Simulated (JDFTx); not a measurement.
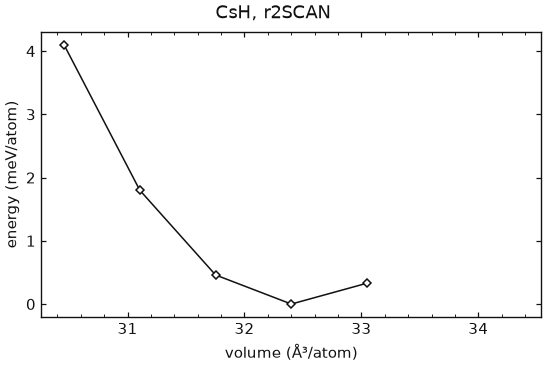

Plotted: energy against volume for CsH, space group Fm-3m (No. 225).

The given structure:
```cif
data_structure
_symmetry_space_group_name_H-M 'P 1'
_symmetry_Int_Tables_number 1
_cell_length_a 4.5085
_cell_length_b 4.5085
_cell_length_c 4.5085
_cell_angle_alpha 60.000
_cell_angle_beta 60.000
_cell_angle_gamma 60.000
_cell_volume 64.80
loop_
_atom_site_label
_atom_site_type_symbol
_atom_site_fract_x
_atom_site_fract_y
_atom_site_fract_z
_atom_site_occupancy
Cs1 Cs 0.00000 0.00000 0.00000 1
H1 H 0.50000 0.50000 0.50000 1
```

Computed with JDFTx 1.7.0 (patched build): plane-wave DFT, no spin polarisation; energies at scaled volumes of the given cell, shape and fractions fixed, counted from the fit's minimum, third-order Birch-Murnaghan fit. Level: r2SCAN.

```csv
setting,value
k mesh,7×7×7
occupations,Fermi–Dirac
smearing width,0.05 eV
potentials,SG15 PBE 1.2
wave cutoff,1088 eV
density cutoff,8708 eV
```

The points at volume 33.70 Å³/atom and 34.34 Å³/atom are left out of the plot. What values does the calculation give there?

| volume (Å³/atom) | energy (meV/atom) |
| --- | --- |
| 33.70 | 1.39 |
| 34.34 | 3.10 |

Note: metagga forces on grid.
